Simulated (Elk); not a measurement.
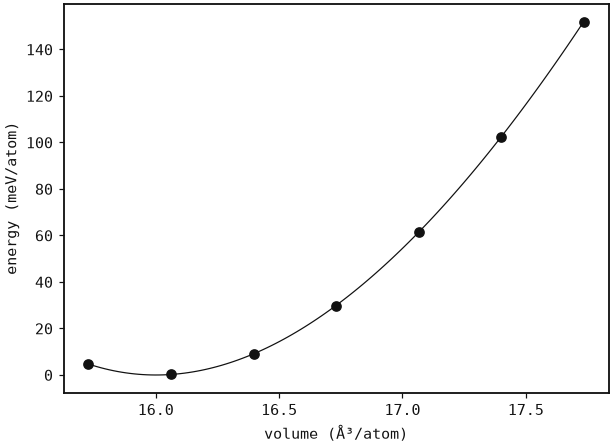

Figure. Energy against volume for W, space group Fm-3m (No. 225).

A third-order Birch–Murnaghan fit gives V0 = 16.00 Å³/atom, B0 = 312 GPa and B′ = 4.4. The energy is 5 meV/atom at volume 15.73 Å³/atom and 152 meV/atom at 17.73 Å³/atom; the lowest computed point is at volume 16.06 Å³/atom (0 meV/atom), and no other minimum shows.

Calculation (Elk 11.2.3 (patched build)): all-electron LAPW DFT, no spin polarisation; energies at scaled volumes of the given cell, shape and fractions fixed, counted from the fit's minimum, third-order Birch-Murnaghan fit. Level: PBEsol.

| setting | value |
| --- | --- |
| k mesh | 11×11×11 |
| occupations | Fermi–Dirac |
| smearing width | 0.05 eV |
| potentials | APW+lo converged |
| program settings | rgkmax 10 |

The given structure:
```
W
1.0
     0.00000    2.03000    2.03000
     2.03000    0.00000    2.03000
     2.03000    2.03000    0.00000
W
1
Direct
  0.00000 0.00000 0.00000
```

Timing: the PBEsol single point behind this took 3.8 min of wall time on 2 threads of Arm Neoverse N1. The command was `OMP_NUM_THREADS=2 elk`. The host was shared with other jobs.
